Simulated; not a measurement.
## Geometry relaxation of P

The run: geometry relaxation of P (R-3m, 2 atoms in the cell). Method and program: DFT, PBE, dispersion d3bj, plane waves, PAW, no spin polarisation.

The structure derives from a Materials Project entry. Figures and captions count atoms from 1; the log counts them from 0 in places.

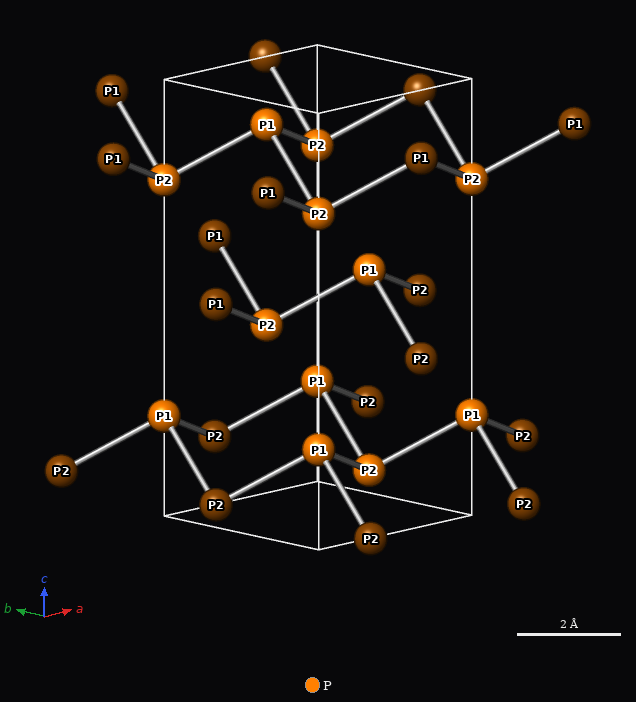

Figure 1. The starting structure (ball-and-stick view of the cell 3 times as large as that of the calculation, set on its symmetry axes, seen at an oblique angle; neighbours outside the cell are drawn fainter; atoms are numbered from 1 in the order of the input). Near neighbours in the crystal (not all of them lie inside the picture): P has 3 P at 2.32 Å.

Results in brief:

```csv
quantity,value
outcome,converged
space group (tolerance 0.01 Å),R-3m (166)
electrons treated,10
free energy,−1512.1772 eV
Fermi energy,10.287 eV
gap on the k-point mesh,none (metallic)
pressure,−3.14 GPa
final volume,32.09 Å³
largest force (length of the vector) at the end,0.007 eV/Å
final cell,"a = 3.685 Å, b = 3.685 Å, c = 3.685 Å, α = 55.97°, β = 55.97°, γ = 55.97°"
hardware,"1 thread of Intel Xeon @ 2.60GHz (Ice Lake), 24 GiB of memory available, shared host"
wall time,4.7 s
peak memory,0.35 GiB
```

Remarks:

Settings chosen away from the usual ones: volume x 1.06, shape and atoms relaxed. These settings are looser than, or depart from, a standard set-up, so the numbers are not reference values for this system. Results for this metal are sensitive to the k-point mesh.

Input file:
```yaml
crystal:
  lattice:
    - [1.7350041599, 1.0017051188, 3.0777013966]
    - [-1.7350041599, 1.0017051188, 3.0777013966]
    - [0.0, -2.0034102376, 3.0777013966]
  atoms:
    - { symbol: P, position: [0.2295908856, 0.2295908856, 0.2295908856] }
    - { symbol: P, position: [0.7704091144, 0.7704091144, 0.7704091144] }
basis:
  ecutwfc: 420
kpoints:
  mp_grid: { grid: [6, 6, 6] }
hamiltonian:
  xc: pbe
  dispersion: d3bj
scf:
  occupations: { method: fermi_dirac, width: 0.15 }
output:
  forces: true
  stress: true
  eigenvalues: true
  write_density: true
  write_potential: true
  elf: true
  volumetric_format: npy
relax:
  adjacent_minimum: "off"
  f_tol: 0.01
  max_steps: 30
  cell: { stress_tol: 0.1, fix: [volume] }
```

Command:
```bash
dft run input.yaml --threads 1 --pin off --max-ram 2560MiB --backend cpu --events-out ev --progress --plain --runs-dir out
```

Log:
```
Engine: dft, x86_64-unknown-linux-gnu
Pseudopotentials: kind: paw
Pseudopotential: P, paw, valence charge 5, recommended cutoff 420 eV (normal), P.paw
Functional definition: PBE
  parameter kappa = 0.804
  parameter beta = 0.06672455060314922
  exchange = pbe_x(kappa = kappa, mu = beta*pi^2/3)
  correlation = pbe_c(beta = beta)
Crystal: 2 atoms, lattice volume = 32.094 Å³
Basis set: ecut = 420 eV, 635 PW (Γ), exchange–correlation on 50×50×50 points (8 copies of the dense FFT grid, shifted against one another)
Bands: 9, of which v1, the nominal top of the filled ones, is band 5 counted from 1 (4 counted from 0)
Symmetry: 12 space group operations
Space group: R-3m (ITA 166), of the structure as read, at distance tolerance 3.2e-5 Å
k-points: 32 of 216
Non-local potential: P, projectors of the file, l = 0: 2, l = 1: 2, l = 2: 2
PAW form: soft (Blöchl's): semilocal exchange-correlation on the pseudo side does not see the compensation charge
PAW one-centre angular grid: P, 110 points (default); XC on 64 Gauss nodes
Initial density: superposition of atomic densities (neutral atoms: chi_scale 0, normalization atom), corrected by the library's trained network
Initial wavefunctions: pseudopotential atomic-orbital guess
Functional: x = pbe(κ = 0.804, μ = 0.2195149727645171), c = pbe(β = 0.06672455060314922)
SCF iter   1: F=—  HF=-1512.174959 eV  |F-HF|=—  |Δ(HF+E_count)|=         —  Δρ=2.09e-3  dr2=1.23e-3  ethr=1.77e-3  ⟨swp⟩=6.3  Hψ=2449  notcnv=0
preconditioner: auto → none  [metal: Δε(μ)=0.130 eV  Ē_g=10.871 eV  σ=0.150 eV  W_gap=0.21  n_scr=8 (ndim 8)  ℏωp=20.7 eV  f_vac=0.000  D(μ)=0.34/eV (n_scr^D=0)  sad-step TF]
SCF iter   2: F=—  HF=-1512.174635 eV  |F-HF|=—  |Δ(HF+E_count)|=   3.24e-4  Δρ=1.35e-3  dr2=6.21e-4  ethr=1.23e-5  ⟨swp⟩=2.0  Hψ=668  notcnv=0
SCF iter   3: F=—  HF=-1512.174661 eV  |F-HF|=—  |Δ(HF+E_count)|=   2.58e-5  Δρ=5.66e-4  dr2=1.47e-4  ethr=6.21e-6  ⟨swp⟩=2.7  Hψ=465  notcnv=0
SCF iter   4: F=—  HF=-1512.174613 eV  |F-HF|=—  |Δ(HF+E_count)|=   4.80e-5  Δρ=2.10e-4  dr2=1.43e-5  ethr=1.47e-6  ⟨swp⟩=2.2  Hψ=423  notcnv=0
SCF iter   5: F=—  HF=-1512.174611 eV  |F-HF|=—  |Δ(HF+E_count)|=   1.71e-6  Δρ=5.79e-5  dr2=1.55e-6  ethr=1.43e-7  ⟨swp⟩=2.2  Hψ=439  notcnv=0
SCF iter   6: F=—  HF=-1512.174611 eV  |F-HF|=—  |Δ(HF+E_count)|=   4.43e-7  Δρ=1.96e-5  dr2=1.54e-7  ethr=1.55e-8  ⟨swp⟩=2.4  Hψ=436  notcnv=0
SCF iter   7: F=-1512.174611 eV  HF=-1512.174611 eV  |F-HF|=8.45e-9  |Δ(HF+E_count)|=   4.83e-8  Δρ=5.72e-6  dr2=1.25e-8  ethr=1.00e-9  ⟨swp⟩=11.0  Hψ=2242  notcnv=0
SCF 1 converged in 7 iterations: F = -1512.174611 eV  dr2 = 1.25e-8
  greatest PAW one-centre occupation: 0.813 electrons in one spin orbital (limit 2), on the P atom at site 1 (counted from 0), in its partial waves of l = 0
relax step   1: F+E_penalty+E_count = -1512.17461056 eV  Δ(F+E_penalty+E_count) = +0.000e0 eV  max|allowed force component| = 1.704e-1 eV/Å  Δτ_max = 0.0000 Å  P = -4.089 GPa  Ω = 32.094 Å³  fix = [volume]  reactions: volume -4.089 GPa  (7 SCF iters, dr2 threshold 1.00e-7 eV, accepted)
Initial density: handed on by an earlier stage of this run
Initial wavefunctions: those handed on with the density
iter 1 solved again at ethr=6.40e-7 eV; its pass at ethr=3.10e-3 eV (dr2=6.40e-5 eV) is discarded
SCF iter   1: F=—  HF=-1512.176323 eV  |F-HF|=—  |Δ(HF+E_count)|=         —  Δρ=5.50e-4  dr2=6.25e-5  ethr=6.40e-7  ⟨swp⟩=3.0  Hψ=2625  notcnv=0
preconditioner: auto → none  [metal: Δε(μ)=0.150 eV  Ē_g=10.884 eV  σ=0.150 eV  W_gap=0.24  n_scr=8 (ndim 8)  ℏωp=20.7 eV  f_vac=0.000  D(μ)=0.33/eV (n_scr^D=0)]
SCF iter   2: F=—  HF=-1512.176311 eV  |F-HF|=—  |Δ(HF+E_count)|=   1.20e-5  Δρ=2.39e-4  dr2=1.03e-5  ethr=6.25e-7  ⟨swp⟩=1.3  Hψ=317  notcnv=0
iter 3 did not close the SCF: its close was put off for the readings that it lacked (scf_convergence_deferred on its scf_iter line)
SCF iter   3: F=-1512.176309 eV  HF=-1512.176309 eV  |F-HF|=2.01e-9  |Δ(HF+E_count)|=   1.46e-6  Δρ=2.45e-5  dr2=1.00e-7  ethr=1.03e-7  ⟨swp⟩=1.8  Hψ=394  notcnv=0
iter 4 did not close the SCF: its close was put off for the readings that it lacked (scf_convergence_deferred on its scf_iter line)
SCF iter   4: F=-1512.176309 eV  HF=-1512.176309 eV  |F-HF|=1.14e-9  |Δ(HF+E_count)|=  7.55e-10  Δρ=4.17e-6  dr2=4.94e-9  ethr=1.00e-9  ⟨swp⟩=2.4  Hψ=480  notcnv=0
iter 5 did not close the SCF: its close was put off for the readings that it lacked (scf_convergence_deferred on its scf_iter line)
SCF iter   5: F=-1512.176309 eV  HF=-1512.176309 eV  |F-HF|=4.39e-11  |Δ(HF+E_count)|=  6.43e-11  Δρ=5.82e-7  dr2=5.09e-11  ethr=4.94e-11  ⟨swp⟩=2.7  Hψ=456  notcnv=0
SCF iter   6: F=-1512.176309 eV  HF=-1512.176309 eV  |F-HF|=4.55e-13  |Δ(HF+E_count)|=  5.46e-11  Δρ=5.42e-8  dr2=5.13e-13  ethr=1.00e-12  ⟨swp⟩=7.1  Hψ=2052  notcnv=0
SCF 2 converged in 6 iterations: F = -1512.176309 eV  dr2 = 5.13e-13
relax step   2: F+E_penalty+E_count = -1512.17630914 eV  Δ(F+E_penalty+E_count) = -1.699e-3 eV  max|allowed force component| = 9.646e-2 eV/Å  Δτ_max = 0.0057 Å  P = -3.697 GPa  Ω = 32.094 Å³  fix = [volume]  reactions: volume -3.697 GPa  (6 SCF iters, dr2 threshold 2.00e-7 eV, accepted)
Basis set: ecut = 420 eV, 629 PW (Γ), exchange–correlation on 50×50×50 points (8 copies of the dense FFT grid, shifted against one another)
iter 1 solved again at ethr=1.31e-6 eV; its pass at ethr=3.10e-3 eV (dr2=1.31e-4 eV) is discarded
SCF iter   1: F=—  HF=-1512.177186 eV  |F-HF|=—  |Δ(HF+E_count)|=         —  Δρ=7.77e-4  dr2=1.27e-4  ethr=1.31e-6  ⟨swp⟩=3.0  Hψ=2654  notcnv=0
preconditioner: auto → none  [metal: Δε(μ)=0.201 eV  Ē_g=10.902 eV  σ=0.150 eV  W_gap=0.31  n_scr=8 (ndim 8)  ℏωp=20.7 eV  f_vac=0.000  D(μ)=0.32/eV (n_scr^D=0)]
SCF iter   2: F=—  HF=-1512.177161 eV  |F-HF|=—  |Δ(HF+E_count)|=   2.54e-5  Δρ=3.36e-4  dr2=2.06e-5  ethr=1.27e-6  ⟨swp⟩=1.5  Hψ=327  notcnv=0
SCF iter   3: F=—  HF=-1512.177158 eV  |F-HF|=—  |Δ(HF+E_count)|=   3.14e-6  Δρ=3.64e-5  dr2=2.17e-7  ethr=2.06e-7  ⟨swp⟩=1.8  Hψ=385  notcnv=0
iter 4 did not close the SCF: its close was put off for the readings that it lacked (scf_convergence_deferred on its scf_iter line)
SCF iter   4: F=-1512.177158 eV  HF=-1512.177158 eV  |F-HF|=2.92e-9  |Δ(HF+E_count)|=   2.26e-8  Δρ=5.51e-6  dr2=9.32e-9  ethr=2.17e-9  ⟨swp⟩=2.5  Hψ=486  notcnv=0
iter 5 did not close the SCF: its close was put off for the readings that it lacked (scf_convergence_deferred on its scf_iter line)
SCF iter   5: F=-1512.177158 eV  HF=-1512.177158 eV  |F-HF|=7.71e-11  |Δ(HF+E_count)|=  3.75e-10  Δρ=9.84e-7  dr2=1.35e-10  ethr=9.32e-11  ⟨swp⟩=2.8  Hψ=470  notcnv=0
SCF iter   6: F=-1512.177158 eV  HF=-1512.177158 eV  |F-HF|=9.09e-13  |Δ(HF+E_count)|=  8.37e-11  Δρ=9.63e-8  dr2=2.54e-12  ethr=1.35e-12  ⟨swp⟩=7.0  Hψ=2060  notcnv=0
SCF 3 converged in 6 iterations: F = -1512.177158 eV  dr2 = 2.54e-12
relax step   3: F+E_penalty+E_count = -1512.17715755 eV  Δ(F+E_penalty+E_count) = -8.484e-4 eV  max|allowed force component| = 6.815e-3 eV/Å  Δτ_max = 0.0076 Å  P = -3.138 GPa  Ω = 32.094 Å³  fix = [volume]  reactions: volume -3.138 GPa  (6 SCF iters, dr2 threshold 2.00e-7 eV, accepted)
Initial wavefunctions: pseudopotential atomic-orbital guess (no wavefunctions were taken with the density)
iter 1 solved again at ethr=3.24e-7 eV; its pass at ethr=3.10e-3 eV (dr2=3.24e-5 eV) is discarded
SCF iter   1: F=—  HF=-1512.177158 eV  |F-HF|=—  |Δ(HF+E_count)|=         —  Δρ=6.61e-6  dr2=1.42e-9  ethr=3.24e-7  ⟨swp⟩=3.3  Hψ=3364  notcnv=0
eigensolver tolerance schedule: the retry pair's looser diagonalisation over-reported the residual by 22831.15 of it (diagonalisation noise at an unbounded share of the residual, at the tolerance the schedule requests for it); recorded, not acted on — ethr = c·dr2/N_el stays at c = 1.0e-1
preconditioner: auto → none  [metal: Δε(μ)=0.202 eV  Ē_g=10.901 eV  σ=0.150 eV  W_gap=0.31  n_scr=8 (ndim 8)  ℏωp=20.7 eV  f_vac=0.000  D(μ)=0.32/eV (n_scr^D=0)]
SCF iter   2: F=—  HF=-1512.177161 eV  |F-HF|=—  |Δ(HF+E_count)|=   2.45e-6  Δρ=3.34e-6  dr2=3.68e-10  ethr=1.42e-11  ⟨swp⟩=4.0  Hψ=716  notcnv=0
iter 3 did not close the SCF: its close was put off for the readings that it lacked (scf_convergence_deferred on its scf_iter line)
SCF iter   3: F=-1512.177161 eV  HF=-1512.177161 eV  |F-HF|=1.59e-10  |Δ(HF+E_count)|=   3.27e-9  Δρ=7.76e-7  dr2=3.79e-11  ethr=3.68e-12  ⟨swp⟩=2.0  Hψ=460  notcnv=0
iter 4 did not close the SCF: its close was put off for the readings that it lacked (scf_convergence_deferred on its scf_iter line)
SCF iter   4: F=-1512.177161 eV  HF=-1512.177161 eV  |F-HF|=1.59e-12  |Δ(HF+E_count)|=  1.73e-10  Δρ=9.66e-8  dr2=2.59e-12  ethr=1.00e-12  ⟨swp⟩=2.3  Hψ=471  notcnv=0
iter 5 did not close the SCF: its close was put off for the readings that it lacked (scf_convergence_deferred on its scf_iter line)
SCF iter   5: F=-1512.177161 eV  HF=-1512.177161 eV  |F-HF|=1.14e-12  |Δ(HF+E_count)|=  1.36e-12  Δρ=4.07e-8  dr2=4.58e-13  ethr=1.00e-12  ⟨swp⟩=1.1  Hψ=292  notcnv=0
iter 6 did not close the SCF: its close was put off for the readings that it lacked (scf_convergence_deferred on its scf_iter line)
SCF iter   6: F=-1512.177161 eV  HF=-1512.177161 eV  |F-HF|=1.14e-12  |Δ(HF+E_count)|=  9.09e-13  Δρ=7.11e-9  dr2=1.08e-14  ethr=1.00e-12  ⟨swp⟩=1.2  Hψ=293  notcnv=0
SCF iter   7: F=-1512.177161 eV  HF=-1512.177161 eV  |F-HF|=4.55e-13  |Δ(HF+E_count)|=  6.82e-13  Δρ=8.21e-10  dr2=1.53e-16  ethr=1.00e-12  ⟨swp⟩=5.7  Hψ=1560  notcnv=0
SCF 4 converged in 7 iterations: F = -1512.177161 eV  dr2 = 1.53e-16
relax step   4: F+E_penalty+E_count = -1512.17716068 eV  Δ(F+E_penalty+E_count) = -3.128e-6 eV  max|allowed force component| = 6.817e-3 eV/Å  Δτ_max = 0.0000 Å  P = -3.137 GPa  Ω = 32.094 Å³  fix = [volume]  reactions: volume -3.137 GPa  stress off target by 3.11e-3 GPa on what of the cell is left free  SCF on the basis re-selected at this cell (its energy is not comparable with the rows above)  (7 SCF iters)
```

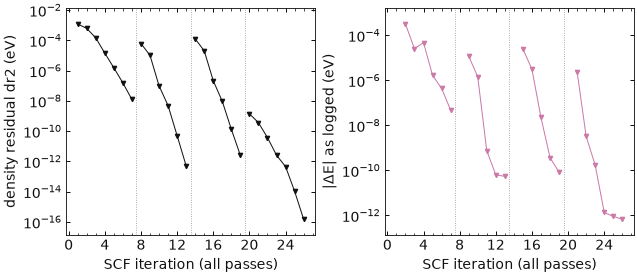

Figure 2. Convergence of the self-consistent field: density residual dr2 and size of the energy change against the SCF iteration. The dotted lines part the SCF passes of the relaxation: geometry steps, rejected trials and re-solves on a re-selected basis. The passes take 7, 6, 6 and 7 iterations.

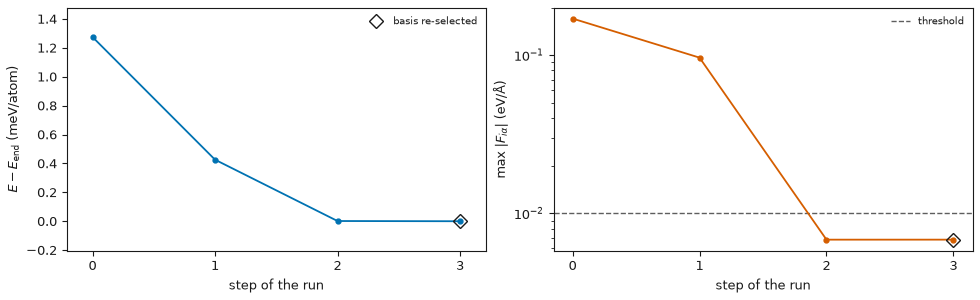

Figure 3. Progress of the relaxation, step by step (the first geometry is step 0 here and step 1 in the log).

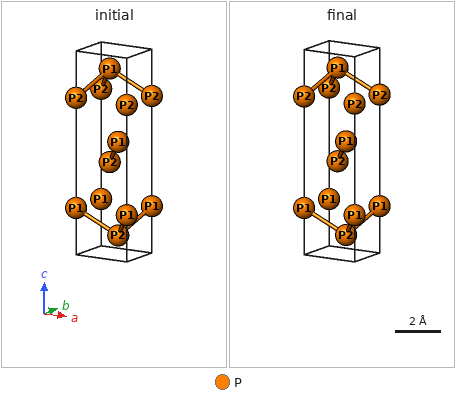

Figure 4. Before (left) and after (right) the relaxation, at one scale (ball-and-stick view of the cell 3 times as large as that of the calculation, set on its symmetry axes, seen slightly off an axis). The largest moves relative to the cell, 0.013 Å, are those of P1 and P2. The drawn cell changes at constant volume: a = b 3.470 → 3.459 Å (−0.3 %), c 9.233 → 9.292 Å (+0.6 %). Among the contacts that change: P1–P2 2.316 → 2.301 Å. The space group stays R-3m (No. 166). Over 2 geometry steps the energy falls by 1.3 meV per atom. The largest force component goes from 0.17 to 0.0068 eV/Å. Pressure: −4.09 GPa at the start and −3.14 GPa at the end. A last SCF at the same geometry on a re-selected plane-wave basis shifts the energy by next to nothing (0.0 meV per atom). (Atoms are counted from 1 in the order of the input.)

```
basis re-selected at this cell: Δ(F+E_penalty+E_count) = -3.128e-6 eV, ΔP = +0.001 GPa vs the last step (what re-selecting the basis moved, of the pressure what is left beyond the Pulay correction that the steps carried, after the strain that the cell walked since its last selection, with what the two solves' SCF thresholds leave and, on support functions, any second-order correction that the steps lacked; it is no measure of the basis error at this ecutwfc). This SCF's stress stands 3.11e-3 GPa from its target on what of the cell is left free (relax.cell.stress_tol is 1.00e-1 GPa) and its largest allowed force component is 6.82e-3 eV/Å (relax.f_tol is 1.00e-2 eV/Å): within both
SCF converged after 7 iterations
Free energy (F): -1512.177161 eV
Harris-Foulkes:  -1512.177161 eV  (|F-HF|=4.55e-13)
Internal energy: -1512.150748 eV  (E = F + TS)
E sigma→0 (E₀):  -1512.163955 eV
Entropy (-TS):   -0.026412 eV (-13.206 meV/atom)
Fermi energy:    10.287226 eV
--- Per-component energies (eV) ---
  E_band       = 30.406703
  E_kinetic    = 140.807994
  E_local      = -73.372191  (includes V_loc(G=0)·N_el)
  E_nonlocal   = 67.363430
  E_hartree    = 16.311044
  E_xc         = -123.259244
  E_vxc        = -122.052070  (∫ρ·V_xc dr)
  E_paw        = -1138.535016  (= ΣΔE_a)
  E_vpaw       = -14.962554  (= ΣTr[D̂ρ^β])
  E_aug_tail   = 0.000007  (compensation charges beyond the density's cutoff)
  E_ewald      = -400.586210
  E_disp       = -0.880562  (pairwise vdW)
  E_smearing   = -0.026412  (= −TS)
  E_closure    = 0.000000  (closes the sum)
  Σ components = -1512.177161   (vs F -1512.177161, Δ=0.00e0)
--- Forces (eV/Å), atoms counted from 1 ---
  atom   1  P      0.00000000    -0.00000000     0.00681716
  atom   2  P     -0.00000000     0.00000000    -0.00681716
  max |Σ_I F_I| component: 3.70e-17 eV/Å
--- Stress (GPa, compression-positive) ---
       -3.135286       0.000000      -0.000000
        0.000000      -3.135286       0.000000
       -0.000000       0.000000      -3.139945
  P = ⅓ Tr σ = -3.1368 GPa (-31.368 kbar)
--- Band table (eV; the first three rows and the last of 32) ---
  k-point 0: bands = ["-6.2460", "6.7867", "7.1832", "7.3908", "7.3908", "11.7252", "12.9992", "12.9992", "15.9536"]
  k-point 1: bands = ["-5.7973", "4.0670", "7.0070", "7.1075", "8.6411", "12.0629", "12.5462", "12.8565", "14.8043"]
  k-point 2: bands = ["-4.4763", "0.7477", "6.6870", "6.9060", "9.3202", "10.8091", "11.2251", "11.3077", "16.9125"]
  k-point 31: bands = ["-4.1791", "-0.7104", "7.4910", "7.4910", "10.0469", "10.0469", "10.3959", "12.5086", "19.1204"]
--- Relaxed structure (3 steps of the walk, 3 accepted, 1 SCFs on fresh bases) ---
  F+E_penalty+E_count = -1512.17716068 eV   max|allowed force component| = 6.817e-3 eV/Å   (the final SCF, on the basis selected at the relaxed cell)
  cell:  # Å, volume = 32.0936 Å³
    - [1.729464126162162, 0.998506578793525, 3.0974507266497766]
    - [-1.729464126162162, 0.998506578793525, 3.0974507266497766]
    - [9.242756850290665e-33, -1.9970131575870504, 3.0974507266497766]
  atoms:
    - { symbol: P, position: [0.22815072035370326, 0.22815072035370326, 0.22815072035370326] }
    - { symbol: P, position: [0.771849279646297, 0.771849279646297, 0.771849279646297] }
```

Trajectory as extended XYZ (Å, eV, eV/Å), 4 frames, from step=1 to step=4:
```
2
Lattice="1.7350 1.0017 3.0777 -1.7350 1.0017 3.0777 0.0000 -2.0034 3.0777" Properties=species:S:1:pos:R:3:forces:R:3 step=1 energy=-1512.17461 pressure_GPa=-4.09
P     0.0000    0.0000    2.1198    0.0000   0.0000  -0.1704
P     0.0000    0.0000    7.1133    0.0000   0.0000   0.1704
2
Lattice="1.7332 1.0006 3.0842 -1.7332 1.0006 3.0842 0.0000 -2.0013 3.0842" Properties=species:S:1:pos:R:3:forces:R:3 step=2 energy=-1512.17631 pressure_GPa=-3.70
P     0.0000    0.0000    2.1187    0.0000   0.0000  -0.0965
P     0.0000    0.0000    7.1340    0.0000   0.0000   0.0965
2
Lattice="1.7295 0.9985 3.0975 -1.7295 0.9985 3.0975 0.0000 -1.9970 3.0975" Properties=species:S:1:pos:R:3:forces:R:3 step=3 energy=-1512.17716 pressure_GPa=-3.14
P     0.0000    0.0000    2.1201    0.0000   0.0000   0.0068
P     0.0000    0.0000    7.1723    0.0000   0.0000  -0.0068
2
Lattice="1.7295 0.9985 3.0975 -1.7295 0.9985 3.0975 0.0000 -1.9970 3.0975" Properties=species:S:1:pos:R:3:forces:R:3 step=4 energy=-1512.17716 pressure_GPa=-3.14
P     0.0000    0.0000    2.1201    0.0000   0.0000   0.0068
P     0.0000    0.0000    7.1723    0.0000   0.0000  -0.0068
```
